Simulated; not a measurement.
## Hf: geometry relaxation (part 1 of 3)

The run: geometry relaxation of Hf (slab, 7 atoms in the cell). Method and program: DFT PBE, scalar-relativistic, plane waves, PAW, no spin polarisation.

The structure derives from an entry of the Crystallography Open Database. The input holds or restrains some coordinates. Forces given for the steps count only the free coordinates. It belongs to a series of runs on one base structure; here: clean surface, atoms relaxed. Figures and captions count atoms from 1; the log counts them from 0 in places.

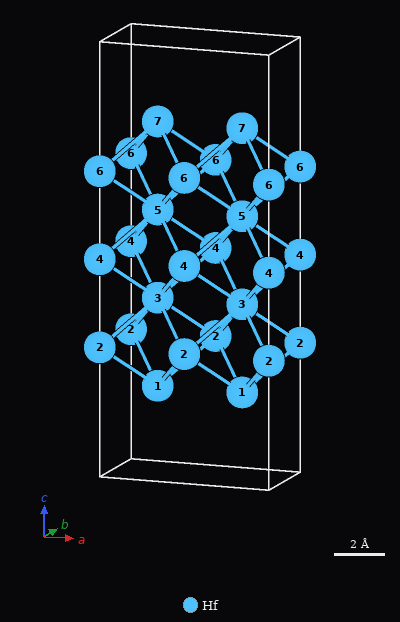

The starting structure (ball-and-stick view of the 2 × 1 repeat of the cell, with the vacuum cut short, seen slightly off an axis; atoms are numbered from 1 in the order of the input). An atom can appear more than once, as a periodic image.

The input:
```yaml
crystal:
  lattice:
    - [3.61, 0.0, 0.0]
    - [0.0, 3.61, 0.0]
    - [0.0, 0.0, 30.8299998788]
  atoms:
    - { symbol: Hf, position: [0.5, 0.5, 0.3243593915] }
    - { symbol: Hf, position: [0.0, 0.0, 0.3829062579] }
    - { symbol: Hf, position: [0.5, 0.5, 0.4414531336] }
    - { symbol: Hf, position: [0.0, 0.0, 0.5] }
    - { symbol: Hf, position: [0.5, 0.5, 0.5585468664] }
    - { symbol: Hf, position: [0.0, 0.0, 0.6170937421] }
    - { symbol: Hf, position: [0.5, 0.5, 0.6756406085] }
basis:
  ecutwfc: 420.0
  fft_grid_basis: typed
kpoints:
  mp_grid: { grid: [7, 7, 1] }
hamiltonian:
  xc: pbe
  pseudopotentials: { kind: paw }
scf:
  occupations: { method: gaussian, width: 0.1 }
output:
  forces: true
  eigenvalues: true
efield:
  axis: 3
  dipole_correction: true
  ramp_width: 0.04
relax:
  adjacent_minimum: "off"
  f_tol: 0.04
  max_steps: 40
  constraints: [{ sites: [0, 1, 2] }]
```

Command:
```bash
dft run input.yaml --threads 1 --pin off --max-ram 2211MiB --backend cpu --events-out ev --progress --plain --runs-dir out
```

What the program printed:
```
Engine: dft, aarch64-unknown-linux-gnu
Pseudopotentials: kind: paw
Pseudopotential: Hf, paw, valence charge 26, recommended cutoff 420 eV (normal), Hf.paw
Functional definition: PBE
  parameter kappa = 0.804
  parameter beta = 0.06672455060314922
  exchange = pbe_x(kappa = kappa, mu = beta*pi^2/3)
  correlation = pbe_c(beta = beta)
Crystal: 7 atoms, lattice volume = 401.780 Å³
Basis set: ecut = 420 eV, 7791 PW (Γ), exchange–correlation on 50×50×432 points (8 copies of the dense FFT grid, shifted against one another)
Bands: 110, of which v1, the nominal top of the filled ones, is band 91 counted from 1 (90 counted from 0)
Symmetry: 8 space group operations
k-points: 10 of 49
Non-local potential: Hf, projectors of the file, l = 0: 3, l = 1: 2, l = 2: 2, l = 3: 3
PAW form: soft (Blöchl's): semilocal exchange-correlation on the pseudo side does not see the compensation charge
PAW one-centre angular grid: Hf, 590 points (default); XC on 64 Gauss nodes
Initial density: superposition of atomic densities (neutral atoms: chi_scale 0, normalization atom), corrected by the library's trained network
Initial wavefunctions: pseudopotential atomic-orbital guess
Functional: x = pbe(κ = 0.804, μ = 0.2195149727645171), c = pbe(β = 0.06672455060314922)
SCF iter   1: F=—  HF=-110045.591280 eV  |F-HF|=—  |Δ(HF+E_count)|=         —  Δρ=4.68e-3  dr2=3.25e0  ethr=1.77e-3  p=0.000 e·Å  D=3.51e-13 V/Å  ΔV_dip=-0.00 eV  dr2_dipole=8.32e-7  V_vac-E_F(+/−)=3.86/3.86 eV  ⟨swp⟩=5.2  Hψ=3442  notcnv=0  defer=13
efield: sawtooth ramp at fractional position 0.9800 (placed from the atoms, in the widest stretch of the axis that holds none; the zero of the levels goes with the place), width 0.0400; the density the first Hamiltonian is built on has a dipole p = 0.000 e·Å; the dipole correction subtracts the counter field D = 3.51e-13 V/Å, which shifts the + side's vacuum level by -0.00 eV against the − side's; the planar-averaged density in the ramp window peaks in size at 4.5e-6 e/Å³
preconditioner: auto → LDOS  [metal: Δε(μ)=0.008 eV  Ē_g=17.049 eV  σ=0.100 eV  W_gap=0.04  n_scr=90 (ndim 8)  ℏωp=24.0 eV  f_vac=0.541  D(μ)=13.56/eV (n_scr^D=104)  β→1.0]
SCF iter   2: F=—  HF=-110045.528818 eV  |F-HF|=—  |Δ(HF+E_count)|=   6.25e-2  Δρ=2.99e-3  dr2=8.13e-1  ethr=1.77e-3  p=-0.000 e·Å  D=-1.69e-5 V/Å  ΔV_dip=0.00 eV  dr2_dipole=6.31e-7  V_vac-E_F(+/−)=3.15/3.15 eV  ⟨swp⟩=2.0  Hψ=1357  notcnv=0  defer=74
SCF iter   3: F=—  HF=-110045.509706 eV  |F-HF|=—  |Δ(HF+E_count)|=   1.91e-2  Δρ=8.40e-4  dr2=5.72e-2  ethr=4.47e-4  p=-0.000 e·Å  D=-5.16e-6 V/Å  ΔV_dip=0.00 eV  dr2_dipole=4.02e-10  V_vac-E_F(+/−)=3.41/3.41 eV  ⟨swp⟩=2.0  Hψ=1140  notcnv=0  defer=84
SCF iter   4: F=—  HF=-110045.507526 eV  |F-HF|=—  |Δ(HF+E_count)|=   2.18e-3  Δρ=2.93e-4  dr2=2.35e-3  ethr=3.14e-5  p=-0.000 e·Å  D=-3.87e-6 V/Å  ΔV_dip=0.00 eV  dr2_dipole=4.66e-10  V_vac-E_F(+/−)=3.33/3.33 eV  ⟨swp⟩=2.0  Hψ=1088  notcnv=0  defer=84
SCF iter   5: F=—  HF=-110045.507075 eV  |F-HF|=—  |Δ(HF+E_count)|=   4.51e-4  Δρ=1.89e-4  dr2=1.04e-3  ethr=1.29e-6  p=-0.000 e·Å  D=-3.50e-6 V/Å  ΔV_dip=0.00 eV  dr2_dipole=5.50e-9  V_vac-E_F(+/−)=3.29/3.29 eV  ⟨swp⟩=2.2  Hψ=1941  notcnv=0  defer=41
SCF iter   6: F=—  HF=-110045.507040 eV  |F-HF|=—  |Δ(HF+E_count)|=   3.52e-5  Δρ=7.76e-5  dr2=5.01e-5  ethr=5.73e-7  p=-0.000 e·Å  D=-2.17e-6 V/Å  ΔV_dip=0.00 eV  dr2_dipole=3.37e-11  V_vac-E_F(+/−)=3.28/3.28 eV  ⟨swp⟩=2.7  Hψ=1663  notcnv=0  defer=41
SCF iter   7: F=-110045.507028 eV  HF=-110045.507034 eV  |F-HF|=6.61e-6  |Δ(HF+E_count)|=   5.95e-6  Δρ=3.28e-5  dr2=1.17e-5  ethr=2.20e-8  p=-0.000 e·Å  D=-1.23e-6 V/Å  ΔV_dip=0.00 eV  dr2_dipole=7.49e-11  V_vac-E_F(+/−)=3.28/3.28 eV  ⟨swp⟩=12.2  Hψ=5477  notcnv=0
SCF 1 converged in 7 iterations: F = -110045.507028 eV  dr2 = 1.17e-5
  greatest PAW one-centre occupation: 0.998 electrons in one spin orbital (limit 2), on the Hf atom at site 6 (counted from 0), in its partial waves of l = 0
relax step   1: F+E_penalty+E_count = -110045.50702767 eV  Δ(F+E_penalty+E_count) = +0.000e0 eV  max|allowed force component| = 8.899e-1 eV/Å  Δτ_max = 0.0000 Å  (7 SCF iters, dr2 threshold 4.00e-5 eV, accepted)
Initial density: handed on by an earlier stage of this run
Initial wavefunctions: those handed on with the density
iter 1 solved again at ethr=1.08e-3 eV; its pass at ethr=3.10e-3 eV (dr2=1.97e0 eV) is discarded
SCF iter   1: F=—  HF=-110045.642869 eV  |F-HF|=—  |Δ(HF+E_count)|=         —  Δρ=5.75e-3  dr2=2.66e0  ethr=1.08e-3  p=-0.000 e·Å  D=-1.22e-6 V/Å  ΔV_dip=0.00 eV  dr2_dipole=9.44e-1  V_vac-E_F(+/−)=3.32/3.32 eV  ⟨swp⟩=1.0  Hψ=3140  notcnv=0  defer=92
efield: sawtooth ramp at fractional position 0.9800 (handed on by an earlier solve), width 0.0400; the density the first Hamiltonian is built on has a dipole p = -0.000 e·Å; the dipole correction subtracts the counter field D = -1.22e-6 V/Å, which shifts the + side's vacuum level by +0.00 eV against the − side's; the planar-averaged density in the ramp window peaks in size at 2.0e-7 e/Å³
preconditioner: auto → LDOS  [metal: Δε(μ)=0.004 eV  Ē_g=17.053 eV  σ=0.100 eV  W_gap=0.02  n_scr=90 (ndim 8)  ℏωp=24.0 eV  f_vac=0.548  D(μ)=16.88/eV (n_scr^D=162)  β→1.0]
SCF iter   2: F=—  HF=-110045.596730 eV  |F-HF|=—  |Δ(HF+E_count)|=   4.61e-2  Δρ=2.05e-3  dr2=2.40e-2  ethr=1.08e-3  p=0.002 e·Å  D=9.42e-4 V/Å  ΔV_dip=-0.03 eV  dr2_dipole=1.17e-3  V_vac-E_F(+/−)=3.24/3.27 eV  ⟨swp⟩=2.1  Hψ=1083  notcnv=0  defer=92
SCF iter   3: F=—  HF=-110045.596964 eV  |F-HF|=—  |Δ(HF+E_count)|=   2.34e-4  Δρ=1.09e-3  dr2=3.41e-2  ethr=1.32e-5  p=0.001 e·Å  D=3.24e-4 V/Å  ΔV_dip=-0.01 eV  dr2_dipole=1.11e-2  V_vac-E_F(+/−)=3.27/3.28 eV  ⟨swp⟩=2.2  Hψ=2086  notcnv=0  defer=92
SCF iter   4: F=—  HF=-110045.594819 eV  |F-HF|=—  |Δ(HF+E_count)|=   2.14e-3  Δρ=5.60e-4  dr2=2.18e-3  ethr=1.32e-5  p=0.000 e·Å  D=1.75e-4 V/Å  ΔV_dip=-0.01 eV  dr2_dipole=5.38e-5  V_vac-E_F(+/−)=3.27/3.27 eV  ⟨swp⟩=2.3  Hψ=1897  notcnv=0  defer=92
SCF iter   5: F=—  HF=-110045.593785 eV  |F-HF|=—  |Δ(HF+E_count)|=   1.03e-3  Δρ=1.72e-4  dr2=2.90e-4  ethr=1.20e-6  p=0.000 e·Å  D=6.70e-5 V/Å  ΔV_dip=-0.00 eV  dr2_dipole=3.75e-5  V_vac-E_F(+/−)=3.27/3.27 eV  ⟨swp⟩=2.3  Hψ=1909  notcnv=0  defer=92
SCF iter   6: F=—  HF=-110045.593780 eV  |F-HF|=—  |Δ(HF+E_count)|=   4.78e-6  Δρ=8.04e-5  dr2=1.02e-4  ethr=1.59e-7  p=-0.000 e·Å  D=-7.43e-5 V/Å  ΔV_dip=0.00 eV  dr2_dipole=4.25e-6  V_vac-E_F(+/−)=3.28/3.27 eV  ⟨swp⟩=2.0  Hψ=1799  notcnv=0  defer=92
SCF iter   7: F=-110045.593768 eV  HF=-110045.593777 eV  |F-HF|=8.53e-6  |Δ(HF+E_count)|=   3.75e-6  Δρ=2.69e-5  dr2=1.09e-5  ethr=2.72e-8  p=-0.000 e·Å  D=-1.96e-4 V/Å  ΔV_dip=0.01 eV  dr2_dipole=2.04e-7  V_vac-E_F(+/−)=3.28/3.27 eV  ⟨swp⟩=11.1  Hψ=5076  notcnv=0
SCF 2 converged in 7 iterations: F = -110045.593768 eV  dr2 = 1.09e-5
  greatest PAW one-centre occupation: 0.998 electrons in one spin orbital (limit 2), on the Hf atom at site 0 (counted from 0), in its partial waves of l = 0
relax step   2: F+E_penalty+E_count = -110045.59376813 eV  Δ(F+E_penalty+E_count) = -8.674e-2 eV  max|allowed force component| = 5.720e-1 eV/Å  Δτ_max = 0.1946 Å  (7 SCF iters, dr2 threshold 4.95e-5 eV, accepted)
SCF iter   1: F=—  HF=-110045.835155 eV  |F-HF|=—  |Δ(HF+E_count)|=         —  Δρ=9.01e-3  dr2=6.63e0  ethr=3.10e-3  p=-0.000 e·Å  D=-1.96e-4 V/Å  ΔV_dip=0.01 eV  dr2_dipole=1.22e0  V_vac-E_F(+/−)=3.33/3.32 eV  ⟨swp⟩=3.8  Hψ=2021  notcnv=0  defer=48
efield: sawtooth ramp at fractional position 0.9800 (handed on by an earlier solve), width 0.0400; the density the first Hamiltonian is built on has a dipole p = -0.000 e·Å; the dipole correction subtracts the counter field D = -1.96e-4 V/Å, which shifts the + side's vacuum level by +0.01 eV against the − side's; the planar-averaged density in the ramp window peaks in size at 6.3e-8 e/Å³
preconditioner: auto → LDOS  [metal: Δε(μ)=0.031 eV  Ē_g=17.041 eV  σ=0.100 eV  W_gap=0.17  n_scr=90 (ndim 8)  ℏωp=24.0 eV  f_vac=0.555  D(μ)=13.39/eV (n_scr^D=92)  β→1.0]
SCF iter   2: F=—  HF=-110045.685214 eV  |F-HF|=—  |Δ(HF+E_count)|=   1.50e-1  Δρ=3.41e-3  dr2=3.17e-1  ethr=3.10e-3  p=0.022 e·Å  D=9.77e-3 V/Å  ΔV_dip=-0.30 eV  dr2_dipole=1.60e-1  V_vac-E_F(+/−)=2.98/3.28 eV  ⟨swp⟩=2.0  Hψ=1340  notcnv=0  defer=90
SCF iter   3: F=—  HF=-110045.676663 eV  |F-HF|=—  |Δ(HF+E_count)|=   8.55e-3  Δρ=1.52e-3  dr2=5.25e-2  ethr=1.74e-4  p=0.009 e·Å  D=4.02e-3 V/Å  ΔV_dip=-0.12 eV  dr2_dipole=1.79e-2  V_vac-E_F(+/−)=3.14/3.27 eV  ⟨swp⟩=2.0  Hψ=1831  notcnv=0  defer=94
SCF iter   4: F=—  HF=-110045.677250 eV  |F-HF|=—  |Δ(HF+E_count)|=   5.87e-4  Δρ=1.25e-3  dr2=2.54e-2  ethr=2.88e-5  p=0.005 e·Å  D=2.46e-3 V/Å  ΔV_dip=-0.08 eV  dr2_dipole=3.07e-4  V_vac-E_F(+/−)=3.19/3.27 eV  ⟨swp⟩=2.0  Hψ=1974  notcnv=0  defer=94
SCF iter   5: F=—  HF=-110045.672267 eV  |F-HF|=—  |Δ(HF+E_count)|=   4.98e-3  Δρ=2.49e-4  dr2=5.07e-4  ethr=1.40e-5  p=0.003 e·Å  D=1.47e-3 V/Å  ΔV_dip=-0.05 eV  dr2_dipole=6.57e-5  V_vac-E_F(+/−)=3.22/3.26 eV  ⟨swp⟩=2.0  Hψ=1901  notcnv=0  defer=94
SCF iter   6: F=—  HF=-110045.671820 eV  |F-HF|=—  |Δ(HF+E_count)|=   4.47e-4  Δρ=1.11e-4  dr2=1.67e-4  ethr=2.79e-7  p=0.002 e·Å  D=8.11e-4 V/Å  ΔV_dip=-0.03 eV  dr2_dipole=9.77e-6  V_vac-E_F(+/−)=3.24/3.26 eV  ⟨swp⟩=2.0  Hψ=1987  notcnv=0  defer=94
SCF iter   7: F=—  HF=-110045.671823 eV  |F-HF|=—  |Δ(HF+E_count)|=   3.27e-6  Δρ=4.93e-5  dr2=3.88e-5  ethr=9.20e-8  p=-0.000 e·Å  D=-8.65e-5 V/Å  ΔV_dip=0.00 eV  dr2_dipole=9.96e-6  V_vac-E_F(+/−)=3.27/3.27 eV  ⟨swp⟩=2.0  Hψ=1583  notcnv=0  defer=94
SCF iter   8: F=-110045.671817 eV  HF=-110045.671820 eV  |F-HF|=3.34e-6  |Δ(HF+E_count)|=   2.87e-6  Δρ=2.02e-5  dr2=5.45e-6  ethr=1.12e-8  p=-0.001 e·Å  D=-5.11e-4 V/Å  ΔV_dip=0.02 eV  dr2_dipole=1.01e-6  V_vac-E_F(+/−)=3.28/3.27 eV  ⟨swp⟩=12.3  Hψ=5504  notcnv=0
SCF 3 converged in 8 iterations: F = -110045.671817 eV  dr2 = 5.45e-6
relax step   3: F+E_penalty+E_count = -110045.67181686 eV  Δ(F+E_penalty+E_count) = -7.805e-2 eV  max|allowed force component| = 2.807e-1 eV/Å  Δτ_max = 0.1924 Å  (8 SCF iters, dr2 threshold 2.04e-5 eV, accepted)
SCF iter   1: F=—  HF=-110045.909620 eV  |F-HF|=—  |Δ(HF+E_count)|=         —  Δρ=9.54e-3  dr2=8.53e0  ethr=3.10e-3  p=-0.001 e·Å  D=-5.11e-4 V/Å  ΔV_dip=0.02 eV  dr2_dipole=1.77e0  V_vac-E_F(+/−)=3.32/3.30 eV  ⟨swp⟩=3.7  Hψ=2054  notcnv=0  defer=51
efield: sawtooth ramp at fractional position 0.9800 (handed on by an earlier solve), width 0.0400; the density the first Hamiltonian is built on has a dipole p = -0.001 e·Å; the dipole correction subtracts the counter field D = -5.11e-4 V/Å, which shifts the + side's vacuum level by +0.02 eV against the − side's; the planar-averaged density in the ramp window peaks in size at 2.3e-7 e/Å³
preconditioner: auto → LDOS  [metal: Δε(μ)=0.046 eV  Ē_g=17.023 eV  σ=0.100 eV  W_gap=0.25  n_scr=90 (ndim 8)  ℏωp=24.0 eV  f_vac=0.560  D(μ)=11.87/eV (n_scr^D=82)  β→1.0]
SCF iter   2: F=—  HF=-110045.733623 eV  |F-HF|=—  |Δ(HF+E_count)|=   1.76e-1  Δρ=3.74e-3  dr2=1.36e-1  ethr=3.10e-3  p=0.015 e·Å  D=6.77e-3 V/Å  ΔV_dip=-0.21 eV  dr2_dipole=3.91e-3  V_vac-E_F(+/−)=3.06/3.27 eV  ⟨swp⟩=2.0  Hψ=1347  notcnv=0  defer=94
SCF iter   3: F=—  HF=-110045.733957 eV  |F-HF|=—  |Δ(HF+E_count)|=   3.33e-4  Δρ=2.17e-3  dr2=2.31e-2  ethr=7.48e-5  p=0.007 e·Å  D=3.32e-3 V/Å  ΔV_dip=-0.10 eV  dr2_dipole=3.81e-3  V_vac-E_F(+/−)=3.16/3.26 eV  ⟨swp⟩=2.0  Hψ=1994  notcnv=0  defer=97
SCF iter   4: F=—  HF=-110045.725516 eV  |F-HF|=—  |Δ(HF+E_count)|=   8.44e-3  Δρ=7.61e-4  dr2=1.56e-2  ethr=1.27e-5  p=0.004 e·Å  D=1.91e-3 V/Å  ΔV_dip=-0.06 eV  dr2_dipole=4.29e-4  V_vac-E_F(+/−)=3.20/3.26 eV  ⟨swp⟩=2.0  Hψ=1976  notcnv=0  defer=97
SCF iter   5: F=—  HF=-110045.724160 eV  |F-HF|=—  |Δ(HF+E_count)|=   1.36e-3  Δρ=3.50e-4  dr2=2.79e-3  ethr=8.58e-6  p=0.002 e·Å  D=8.91e-4 V/Å  ΔV_dip=-0.03 eV  dr2_dipole=4.02e-4  V_vac-E_F(+/−)=3.23/3.26 eV  ⟨swp⟩=2.0  Hψ=1530  notcnv=0  defer=97
SCF iter   6: F=—  HF=-110045.724034 eV  |F-HF|=—  |Δ(HF+E_count)|=   1.26e-4  Δρ=1.16e-4  dr2=2.71e-4  ethr=1.54e-6  p=0.000 e·Å  D=1.89e-4 V/Å  ΔV_dip=-0.01 eV  dr2_dipole=2.85e-7  V_vac-E_F(+/−)=3.25/3.26 eV  ⟨swp⟩=1.9  Hψ=1534  notcnv=0  defer=97
SCF iter   7: F=—  HF=-110045.724025 eV  |F-HF|=—  |Δ(HF+E_count)|=   9.25e-6  Δρ=6.49e-5  dr2=5.77e-5  ethr=1.49e-7  p=-0.002 e·Å  D=-7.65e-4 V/Å  ΔV_dip=0.02 eV  dr2_dipole=5.18e-6  V_vac-E_F(+/−)=3.28/3.26 eV  ⟨swp⟩=2.0  Hψ=1429  notcnv=0  defer=97
SCF iter   8: F=-110045.724000 eV  HF=-110045.724015 eV  |F-HF|=1.44e-5  |Δ(HF+E_count)|=   1.02e-5  Δρ=2.73e-5  dr2=1.12e-5  ethr=1.04e-8  p=-0.003 e·Å  D=-1.16e-3 V/Å  ΔV_dip=0.04 eV  dr2_dipole=4.47e-6  V_vac-E_F(+/−)=3.30/3.26 eV  ⟨swp⟩=13.6  Hψ=6031  notcnv=0
SCF 4 converged in 8 iterations: F = -110045.724000 eV  dr2 = 1.12e-5
```

Time and hardware: the PBE relaxation behind this (7 atoms in its input) took 13 min of wall time on one thread of Arm Neoverse N1, with a peak memory of 0.74 GiB. The host was shared with other jobs. The program was a development build.
